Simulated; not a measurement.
# AlN: from ε₂ to the dielectric constant ε∞

AlN (space group P6₃mc, No. 186), a = 3.113 Å and c = 4.981 Å. The program computed the response with PBE, for independent particles, on a mesh of 9 × 9 × 5 k-points, with Gaussian lines of 0.17 eV full width. The field points along the optic axis.

By the Kramers–Kronig relation, ε₂ at all energies fixes ε₁ at zero, which with the ions held still is ε∞.

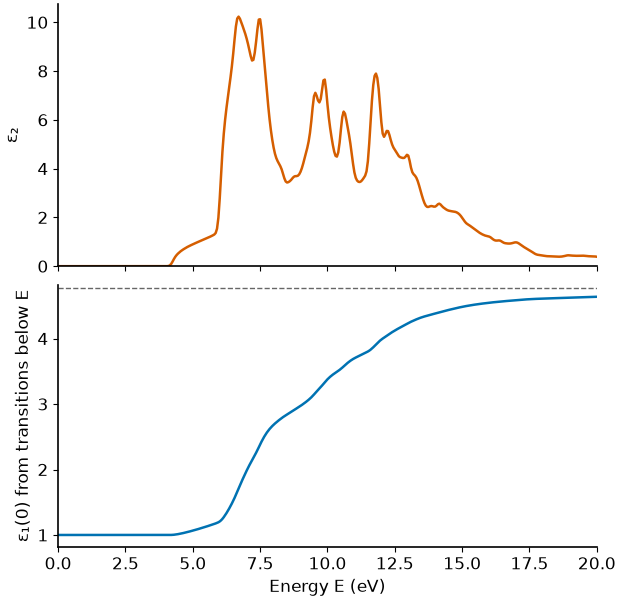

The lower curve adds up the transitions by ε₁(0) = 1 + (2/π) ∫ ε₂(E)/E dE, from zero to the energy on the axis. The dashed line marks where the run's own curve of ε₁ starts, 4.77. Half of what exceeds 1 is reached at 8.7 eV; transitions above 12 eV add 0.79. The integral ends at 4.64, so a small part comes from transitions beyond the plot. Weighted with E instead of 1/E, the same integral counts electrons: up to 20 eV it comes to 5.1 electrons for each AlN.

Local fields, left out here, as a rule lower ε∞. The attraction between electron and hole is left out; it would move strength to lower energies. Since PBE tends to underestimate gaps, a measured ε∞ is probably lower.

Measured cost: 11 s on 4 threads of Intel Xeon Platinum 8375C at 2.90GHz (Ice Lake), shared host (SCF and optical response, PBE, AlN, 4 atoms, k-mesh 8×8×5, cutoff 420 eV, dense mesh 9×9×5).
